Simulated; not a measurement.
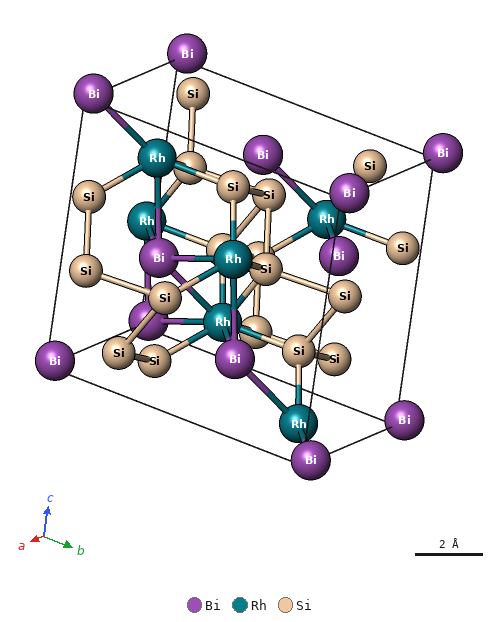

Figure 1. The structure as given in the input (ball-and-stick view of the cell of the calculation, seen slightly off an axis). An atom can appear more than once, as a periodic image.

**Single-point calculation, with input and output: BiRhSi3**

System: BiRhSi3 (I4mm, 25 atoms in the cell).
Method: DFT PBE, scalar-relativistic, plane waves, PAW, no spin polarisation.

The structure derives from a Materials Project entry. It belongs to a series of runs on one base structure; here: all 5 sites taken by Bi.

## Input
```yaml
crystal:
  lattice:
    - [-2.0308818684, 6.0926456053, -5.3815253941]
    - [-6.0926456053, -2.0308818684, 5.3815253941]
    - [6.0926456053, 2.0308818684, 5.3815253941]
  atoms:
    - { symbol: Bi, position: [0.0, 0.0301639172, 0.0301639172] }
    - { symbol: Bi, position: [0.8, 0.6301639172, 0.2301639172] }
    - { symbol: Bi, position: [0.4, 0.8301639172, 0.6301639172] }
    - { symbol: Bi, position: [0.6, 0.2301639172, 0.4301639172] }
    - { symbol: Bi, position: [0.2, 0.4301639172, 0.8301639172] }
    - { symbol: Rh, position: [0.0, 0.6350640968, 0.6350640968] }
    - { symbol: Rh, position: [0.8, 0.2350640968, 0.8350640968] }
    - { symbol: Rh, position: [0.4, 0.4350640968, 0.2350640968] }
    - { symbol: Rh, position: [0.6, 0.8350640968, 0.0350640968] }
    - { symbol: Rh, position: [0.2, 0.0350640968, 0.4350640968] }
    - { symbol: Si, position: [0.2, 0.8038594565, 0.2038594565] }
    - { symbol: Si, position: [0.0, 0.4038594565, 0.4038594565] }
    - { symbol: Si, position: [0.6, 0.6038594565, 0.8038594565] }
    - { symbol: Si, position: [0.8, 0.0038594565, 0.6038594565] }
    - { symbol: Si, position: [0.4, 0.2038594565, 0.0038594565] }
    - { symbol: Si, position: [0.9, 0.0644567647, 0.3644567647] }
    - { symbol: Si, position: [0.7, 0.6644567647, 0.5644567647] }
    - { symbol: Si, position: [0.3, 0.8644567647, 0.9644567647] }
    - { symbol: Si, position: [0.5, 0.2644567647, 0.7644567647] }
    - { symbol: Si, position: [0.1, 0.4644567647, 0.1644567647] }
    - { symbol: Si, position: [0.3, 0.3644567647, 0.4644567647] }
    - { symbol: Si, position: [0.1, 0.9644567647, 0.6644567647] }
    - { symbol: Si, position: [0.7, 0.1644567647, 0.0644567647] }
    - { symbol: Si, position: [0.9, 0.5644567647, 0.8644567647] }
    - { symbol: Si, position: [0.5, 0.7644567647, 0.2644567647] }
basis:
  ecutwfc: 420
kpoints:
  mp_grid: { grid: [4, 4, 4] }
hamiltonian:
  xc: pbe
scf:
  occupations: { method: gaussian, width: 0.05 }
output:
  forces: true
  stress: true
  eigenvalues: true
```

Run on 8 threads of Intel Xeon (Sapphire Rapids), 32 GiB of memory available, shared host.

Command:
```bash
dft run input.yaml --threads 8 --pin off --max-ram 14336MiB --backend cpu --events-out ev --progress --plain --runs-dir out
```

## Log
```
Engine: dft, x86_64-unknown-linux-gnu
Pseudopotentials: kind: paw
Pseudopotential: Bi, paw, valence charge 15, recommended cutoff 420 eV (normal), Bi.paw
Pseudopotential: Rh, paw, valence charge 17, recommended cutoff 420 eV (normal), Rh.paw
Pseudopotential: Si, paw, valence charge 4, recommended cutoff 420 eV (normal), Si.paw
Functional definition: PBE
  parameter kappa = 0.804
  parameter beta = 0.06672455060314922
  exchange = pbe_x(kappa = kappa, mu = beta*pi^2/3)
  correlation = pbe_c(beta = beta)
Crystal: 25 atoms, lattice volume = 443.920 Å³
Basis set: ecut = 420 eV, 8613 PW (Γ), exchange–correlation on 120×120×120 points (8 copies of the dense FFT grid, shifted against one another)
Bands: 135, of which v1, the nominal top of the filled ones, is band 110 counted from 1 (109 counted from 0)
Symmetry: 20 space group operations
Space group: I4mm (ITA 107), of the structure as read, at distance tolerance 7.6e-5 Å
k-points: 14 of 64 (time reversal used)
Non-local potential: Bi, projectors of the file, l = 0: 2, l = 1: 2, l = 2: 2, l = 3: 2
Non-local potential: Rh, projectors of the file, l = 0: 3, l = 1: 2, l = 2: 2, l = 3: 1
Non-local potential: Si, projectors of the file, l = 0: 2, l = 1: 2, l = 2: 2
PAW form: soft (Blöchl's): semilocal exchange-correlation on the pseudo side does not see the compensation charge
PAW one-centre angular grid: Bi, 590 points (default); XC on 64 Gauss nodes
PAW one-centre angular grid: Rh, 590 points (default); XC on 64 Gauss nodes
PAW one-centre angular grid: Si, 110 points (default); XC on 64 Gauss nodes
Initial density: superposition of atomic densities (neutral atoms: chi_scale 0, normalization atom), corrected by the library's trained network
Initial wavefunctions: pseudopotential atomic-orbital guess
Functional: x = pbe(κ = 0.804, μ = 0.2195149727645171), c = pbe(β = 0.06672455060314922)
SCF iter   1: F=—  HF=-103536.442314 eV  |F-HF|=—  |Δ(HF+E_count)|=         —  Δρ=5.96e-3  dr2=2.41e-1  ethr=1.77e-3  ⟨swp⟩=6.3  Hψ=7520  notcnv=0  defer=32
preconditioner: auto → Kerker (q_TF=auto, 2.427 Å⁻¹)  [metal: Δε(μ)=0.047 eV  Ē_g=12.187 eV  σ=0.050 eV  W_gap=0.45  n_scr=104 (ndim 8)  ℏωp=23.6 eV  f_vac=0.000  D(μ)=13.09/eV (n_scr^D=86)]
SCF iter   2: F=—  HF=-103536.423129 eV  |F-HF|=—  |Δ(HF+E_count)|=   1.92e-2  Δρ=3.06e-3  dr2=8.33e-2  ethr=1.09e-4  ⟨swp⟩=1.0  Hψ=2184  notcnv=0  defer=97
SCF iter   3: F=—  HF=-103536.411049 eV  |F-HF|=—  |Δ(HF+E_count)|=   1.21e-2  Δρ=4.97e-4  dr2=2.21e-3  ethr=3.79e-5  ⟨swp⟩=2.0  Hψ=2245  notcnv=0  defer=97
SCF iter   4: F=—  HF=-103536.410555 eV  |F-HF|=—  |Δ(HF+E_count)|=   4.94e-4  Δρ=1.53e-4  dr2=1.53e-4  ethr=1.00e-6  ⟨swp⟩=2.0  Hψ=2483  notcnv=0  defer=97
SCF iter   5: F=—  HF=-103536.410552 eV  |F-HF|=—  |Δ(HF+E_count)|=   3.38e-6  Δρ=4.69e-5  dr2=1.27e-5  ethr=6.96e-8  ⟨swp⟩=2.0  Hψ=2497  notcnv=0  defer=97
SCF iter   6: F=—  HF=-103536.411107 eV  |F-HF|=—  |Δ(HF+E_count)|=   5.55e-4  Δρ=1.13e-5  dr2=4.35e-7  ethr=5.75e-9  ⟨swp⟩=2.1  Hψ=2710  notcnv=0  defer=97
SCF iter   7: F=-103536.411107 eV  HF=-103536.411107 eV  |F-HF|=1.86e-8  |Δ(HF+E_count)|=   3.43e-9  Δρ=3.16e-6  dr2=5.02e-8  ethr=4.55e-11  ⟨swp⟩=11.2  Hψ=9753  notcnv=0
SCF 1 converged in 7 iterations: F = -103536.411107 eV  dr2 = 5.02e-8
  greatest PAW one-centre occupation: 1.000 electrons in one spin orbital (limit 2), on the Rh atom at site 9 (counted from 0), in its partial waves of l = 0
```

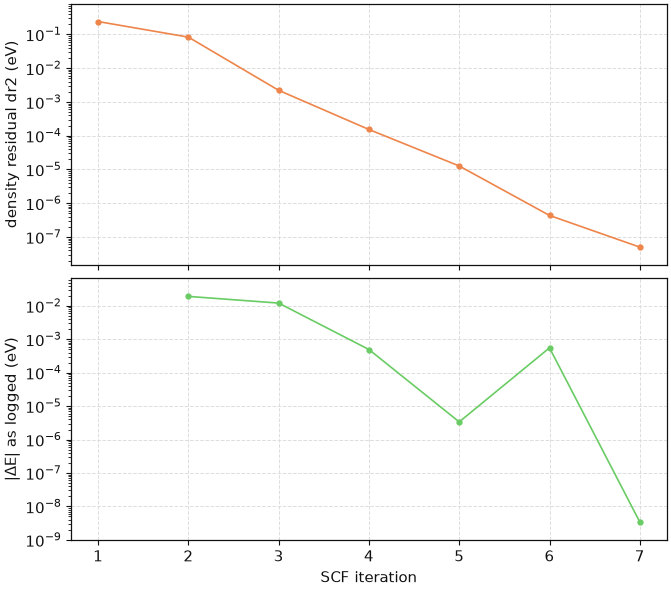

Figure 2. Convergence of the self-consistent field: density residual dr2 and size of the energy change against the SCF iteration. The residual falls at every step.

```
SCF converged after 7 iterations
Free energy (F): -103536.411107 eV
Harris-Foulkes:  -103536.411107 eV  (|F-HF|=1.86e-8)
Internal energy: -103536.393600 eV  (E = F + TS)
E sigma→0 (E₀):  -103536.402353 eV
Entropy (-TS):   -0.017507 eV (-0.700 meV/atom)
Fermi energy:    12.740709 eV
--- Per-component energies (eV) ---
  E_band       = -1170.511657
  E_kinetic    = 5002.050470
  E_local      = -21470.237647  (includes V_loc(G=0)·N_el)
  E_nonlocal   = 4958.798355
  E_hartree    = 7998.959857
  E_xc         = -2709.210851
  E_vxc        = -2835.832471  (∫ρ·V_xc dr)
  E_paw        = -78938.743403  (= ΣΔE_a)
  E_vpaw       = -2823.206433  (= ΣTr[D̂ρ^β])
  E_aug_tail   = 0.002333  (compensation charges beyond the density's cutoff)
  E_ewald      = -18378.012714
  E_smearing   = -0.017507  (= −TS)
  E_closure    = 0.000000  (closes the sum)
  Σ components = -103536.411107   (vs F -103536.411107, Δ=0.00e0)
--- Forces (eV/Å), atoms counted from 1 ---
  atom   1  Bi     0.00000000     0.00000000     0.00569802
  atom   2  Bi    -0.00000000     0.00000000     0.00569802
  atom   3  Bi    -0.00000000     0.00000000     0.00569802
  atom   4  Bi    -0.00000000     0.00000000     0.00569802
  atom   5  Bi     0.00000000     0.00000000     0.00569802
  atom   6  Rh     0.00000000    -0.00000000     0.01018540
  atom   7  Rh     0.00000000    -0.00000000     0.01018540
  atom   8  Rh    -0.00000000    -0.00000000     0.01018540
  atom   9  Rh     0.00000000    -0.00000000     0.01018540
  atom  10  Rh    -0.00000000     0.00000000     0.01018540
  atom  11  Si    -0.00000000     0.00000000     0.02518207
  atom  12  Si    -0.00000000     0.00000000     0.02518207
  atom  13  Si    -0.00000000     0.00000000     0.02518207
  atom  14  Si    -0.00000000     0.00000000     0.02518207
  atom  15  Si    -0.00000000     0.00000000     0.02518207
  atom  16  Si     0.00000000    -0.00000000    -0.02053523
  atom  17  Si     0.00000000    -0.00000000    -0.02053523
  atom  18  Si     0.00000000    -0.00000000    -0.02053523
  atom  19  Si     0.00000000    -0.00000000    -0.02053523
  atom  20  Si     0.00000000    -0.00000000    -0.02053523
  atom  21  Si     0.00000000     0.00000000    -0.02053523
  atom  22  Si     0.00000000     0.00000000    -0.02053523
  atom  23  Si     0.00000000     0.00000000    -0.02053523
  atom  24  Si     0.00000000     0.00000000    -0.02053523
  atom  25  Si    -0.00000000     0.00000000    -0.02053523
  max |Σ_I F_I| component: 2.48e-5 eV/Å
--- Stress (GPa, compression-positive) ---
        0.158597      -0.000000      -0.000000
        0.000000       0.158597       0.000000
       -0.000000       0.000000       0.048574
  P = ⅓ Tr σ = 0.1219 GPa (1.219 kbar)
--- Band table (eV; the first three rows and the last of 14) ---
  k-point 0: bands = ["-65.9728", "-65.9727", "-65.9727", "-65.9727", "-65.9727", "-33.9405", "-33.9400", "-33.9400", "-33.9400", "-33.9400", "-33.8885", "-33.8885", "-33.8885", "-33.8885", "-33.8864", "-33.8864", "-33.8864", "-33.8864", "-33.8853", "-33.8853", "-10.3460", "-10.3304", "-10.3304", "-10.3304", "-10.3304", "-10.3241", "-10.3241", "-10.3241", "-10.3241", "-10.3228", "-10.3203", "-10.3203", "-10.3203", "-10.3203", "-10.3185", "-10.3165", "-10.3165", "-10.3165", "-10.3165", "-10.3128", "-10.3128", "-10.3043", "-10.3043", "-10.3043", "-10.3043", "-0.6798", "1.3701", "1.3701", "1.3701", "1.3701", "2.2716", "2.2716", "2.2716", "2.2716", "3.1296", "3.8984", "3.8984", "3.8984", "3.8984", "5.3134", "6.0569", "6.0569", "6.0569", "6.0569", "7.1008", "7.9136", "7.9136", "8.0355", "8.0355", "8.0355", "8.0355", "8.3002", "8.3002", "8.3002", "8.3002", "8.5112", "8.5112", "8.5112", "8.5112", "9.1545", "9.1545", "9.1545", "9.1545", "9.6804", "9.6804", "9.6804", "9.6804", "9.7165", "9.9837", "9.9837", "9.9837", "9.9837", "10.1120", "10.3450", "10.5717", "10.8849", "10.8849", "10.8849", "10.8849", "10.9884", "10.9884", "11.3328", "11.3328", "11.3328", "11.3328", "11.4598", "11.4598", "12.6648", "12.7002", "12.7002", "12.7002", "12.7002", "13.5753", "13.5753", "13.5753", "13.5753", "14.1539", "14.1539", "14.1539", "14.1539", "14.3678", "14.3678", "14.3678", "14.3678", "15.0232", "15.0232", "15.0232", "15.0232", "16.0068", "16.2038", "16.2038", "16.2038", "16.2038", "16.7682", "16.7682"]
  k-point 1: bands = ["-65.9728", "-65.9728", "-65.9727", "-65.9727", "-65.9727", "-33.9404", "-33.9402", "-33.9401", "-33.9400", "-33.9399", "-33.8889", "-33.8888", "-33.8880", "-33.8877", "-33.8875", "-33.8869", "-33.8859", "-33.8857", "-33.8855", "-33.8854", "-10.3430", "-10.3336", "-10.3333", "-10.3282", "-10.3276", "-10.3271", "-10.3262", "-10.3257", "-10.3247", "-10.3223", "-10.3215", "-10.3213", "-10.3197", "-10.3196", "-10.3181", "-10.3151", "-10.3150", "-10.3140", "-10.3140", "-10.3130", "-10.3112", "-10.3108", "-10.3069", "-10.3028", "-10.3009", "-0.4969", "0.8141", "1.1749", "1.3648", "1.3853", "1.9919", "2.2905", "2.5811", "2.7826", "2.8425", "3.6995", "4.0353", "4.5445", "4.5877", "5.2514", "5.7689", "5.9992", "6.1954", "6.2176", "6.6688", "7.0790", "7.8135", "7.8294", "7.8872", "8.0188", "8.0314", "8.0824", "8.1862", "8.3417", "8.3958", "8.4602", "8.4708", "8.8131", "8.8441", "8.8987", "9.1193", "9.1225", "9.3406", "9.3980", "9.5157", "9.6925", "9.7140", "9.8304", "9.9438", "10.0251", "10.1256", "10.1647", "10.2681", "10.2865", "10.3221", "10.5036", "10.8079", "10.8312", "10.9271", "10.9530", "11.0115", "11.1737", "11.3755", "11.5132", "11.7637", "12.0952", "12.1066", "12.3192", "12.4267", "12.6394", "12.6993", "12.7108", "13.1706", "13.2848", "13.3604", "13.5580", "14.0043", "14.0386", "14.0896", "14.4776", "14.5972", "14.6024", "14.6345", "14.9478", "15.0563", "15.4613", "15.7956", "15.8563", "15.9607", "16.1233", "16.3442", "16.3482", "16.6644", "16.8628", "17.0163"]
  k-point 2: bands = ["-65.9728", "-65.9728", "-65.9727", "-65.9727", "-65.9727", "-33.9403", "-33.9403", "-33.9401", "-33.9399", "-33.9399", "-33.8890", "-33.8884", "-33.8884", "-33.8875", "-33.8875", "-33.8866", "-33.8866", "-33.8856", "-33.8856", "-33.8851", "-10.3355", "-10.3355", "-10.3346", "-10.3346", "-10.3312", "-10.3264", "-10.3264", "-10.3232", "-10.3232", "-10.3224", "-10.3224", "-10.3198", "-10.3198", "-10.3178", "-10.3178", "-10.3171", "-10.3171", "-10.3138", "-10.3138", "-10.3131", "-10.3106", "-10.3106", "-10.3033", "-10.3033", "-10.3023", "0.0331", "0.0331", "1.0734", "1.3245", "1.3245", "2.2694", "2.2694", "2.2755", "2.9725", "2.9725", "3.8695", "4.4495", "4.4495", "5.5779", "5.5779", "5.6009", "5.6009", "5.8153", "6.3773", "6.3773", "7.0900", "7.0900", "7.7111", "7.7111", "7.9423", "7.9423", "7.9753", "8.2002", "8.2002", "8.2662", "8.2662", "8.6604", "8.9452", "8.9452", "8.9741", "8.9777", "8.9777", "9.4473", "9.4871", "9.4871", "9.7453", "9.7453", "9.9240", "9.9240", "10.0617", "10.1166", "10.1166", "10.3780", "10.3780", "10.3999", "10.3999", "10.7533", "10.9451", "10.9451", "10.9829", "10.9829", "11.0011", "11.1996", "11.6875", "11.6875", "11.9598", "11.9598", "12.0051", "12.5263", "12.5263", "12.8885", "12.8885", "13.2677", "13.3616", "13.3616", "14.2343", "14.2343", "14.3854", "14.4878", "14.4878", "14.7726", "15.1717", "15.2222", "15.2222", "15.3176", "15.3176", "15.6689", "15.6689", "16.1720", "16.1720", "16.1940", "16.1940", "16.3378", "16.6978", "16.6978"]
  k-point 13: bands = ["-65.9728", "-65.9727", "-65.9727", "-65.9727", "-65.9727", "-33.9405", "-33.9400", "-33.9400", "-33.9400", "-33.9400", "-33.8885", "-33.8885", "-33.8885", "-33.8885", "-33.8864", "-33.8864", "-33.8864", "-33.8864", "-33.8853", "-33.8853", "-10.3461", "-10.3304", "-10.3304", "-10.3304", "-10.3304", "-10.3241", "-10.3241", "-10.3241", "-10.3241", "-10.3221", "-10.3203", "-10.3203", "-10.3203", "-10.3203", "-10.3185", "-10.3167", "-10.3167", "-10.3167", "-10.3167", "-10.3125", "-10.3125", "-10.3044", "-10.3044", "-10.3044", "-10.3044", "0.3408", "0.7950", "0.8405", "0.8405", "0.8405", "0.8405", "3.0771", "3.0771", "3.0771", "3.0771", "4.3299", "4.3299", "4.3299", "4.3299", "6.1968", "6.1968", "6.1968", "6.1968", "7.0033", "7.2066", "7.2066", "7.2066", "7.2066", "7.2211", "7.5329", "7.5329", "7.5329", "7.5329", "8.1871", "8.1871", "8.6923", "8.6923", "8.6923", "8.6923", "8.8467", "9.2722", "9.2722", "9.2722", "9.2722", "9.4357", "9.4357", "9.5891", "9.5891", "9.5891", "9.5891", "10.1198", "10.1686", "10.1686", "10.1686", "10.1686", "10.5612", "10.5612", "10.5612", "10.5612", "10.9057", "10.9057", "10.9057", "10.9057", "10.9764", "11.8592", "11.8592", "11.8592", "11.8592", "12.7505", "13.7719", "13.9803", "13.9803", "13.9803", "13.9803", "14.2171", "14.2171", "14.6662", "14.9666", "14.9666", "14.9666", "14.9666", "15.4694", "15.4694", "15.4694", "15.4694", "15.7989", "15.8243", "15.8243", "15.8243", "15.8243", "15.8367", "15.8367", "17.1240", "17.1240", "17.1240"]
```

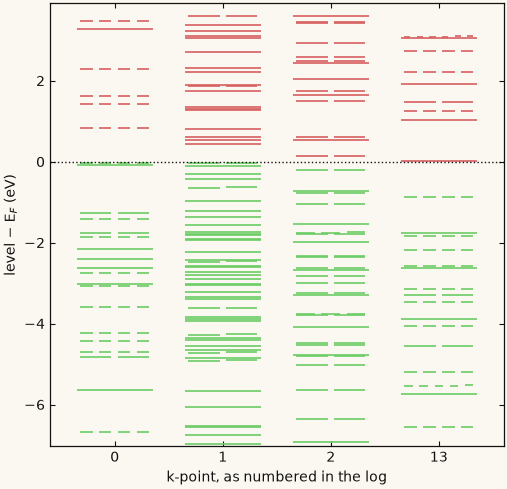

Figure 3. Kohn–Sham levels near the Fermi level (dotted) at the few k-points that the log prints; levels within 0.02 eV of each other stand side by side. The system is metallic on the full mesh.

## Results in brief

| quantity | value |
| --- | --- |
| outcome | converged |
| space group (tolerance 0.01 Å) | I4mm (107) |
| electrons treated | 220 |
| free energy | −103536.4111 eV |
| Fermi energy | 12.741 eV |
| gap on the k-point mesh | none (metallic) |
| pressure | 0.12 GPa |
| largest force (length of the vector) | 0.025 eV/Å |
| wall time | 6.7 s (CPU time 50 s) |
| peak memory | 2.6 GiB |

Spin–orbit coupling is left out, which matters for Bi.
